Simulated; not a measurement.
# Structure of LaFeO₃

LaFeO₃, cubic, space group Fm3̄m (No. 225), a = 7.627 Å. Cell and atoms were relaxed with PBEsol.

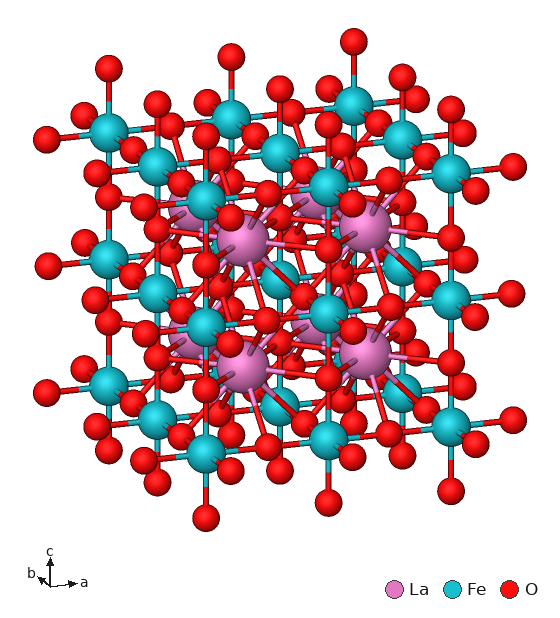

Atoms beyond the cell are drawn where they complete the neighbours of those inside.

Each La has twelve O neighbours, 2.70 Å away, at the corners of a cuboctahedron. Around each Fe lie six O, at the corners of a regular octahedron, 1.88–1.93 Å away. The LaO₁₂ cuboctahedra share faces and corners with one another. The FeO₆ octahedra share corners with one another. Each O is bound to two Fe and four La. Taken together, the bonds run through the whole crystal in three dimensions.

With 8 formula units in a cell of 443.7 Å³ the density is 7.27 g/cm³.

Measured cost: 1.8 min on 4 threads of Arm Neoverse V2, shared host (cell relaxation, PBEsol, spin-polarised, LaFeO3, 10 atoms, k-mesh 10×10×10, cutoff 420 eV).
